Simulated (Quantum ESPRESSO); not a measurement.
# How the atoms sit in NaCNO

NaCNO in the trigonal space group R3m, a = 3.698 Å and c = 15.201 Å. Cell and atoms were relaxed with PBE in Quantum ESPRESSO.

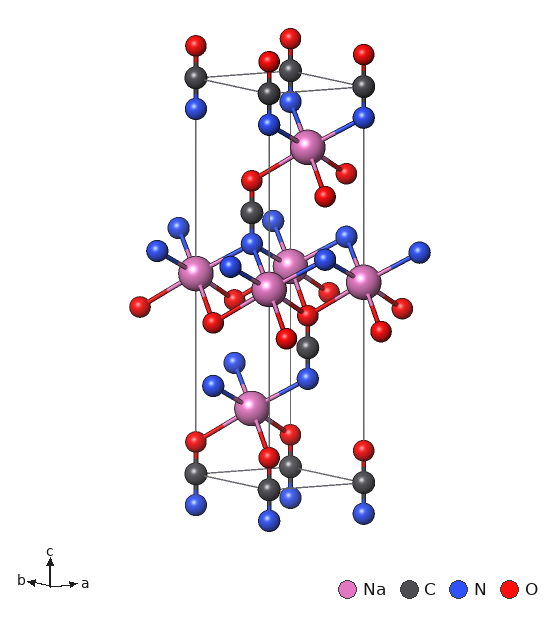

The frame is the conventional cell. Atoms beyond the cell are drawn where they complete the neighbours of those inside.

## Read from the plot

1. How many N or O atoms surround each Na, and how are they arranged?
2. By how many N or O atoms is C surrounded, and in which shape?
3. And seen from N: to which atoms is it bound?
4. And seen from O: to which atoms is it bound?

## Answers

1. Three N and three O, at the corners of an octahedron, 2.47–2.55 Å away.
2. One N and one O, in a straight line, 1.19–1.23 Å away.
3. To one C and three Na.
4. To one C and three Na.

The run says nothing on whether this crystal structure is the stable one.

The run (Quantum ESPRESSO's pw.x, cell relaxation, PBE, NaCNO, 4 atoms, k-mesh 6×6×6, cutoff 612.3 eV) took 97 s on 4 MPI ranks of Arm Neoverse V2, shared host.

[This study's Quantum ESPRESSO runs used version 7.5.]
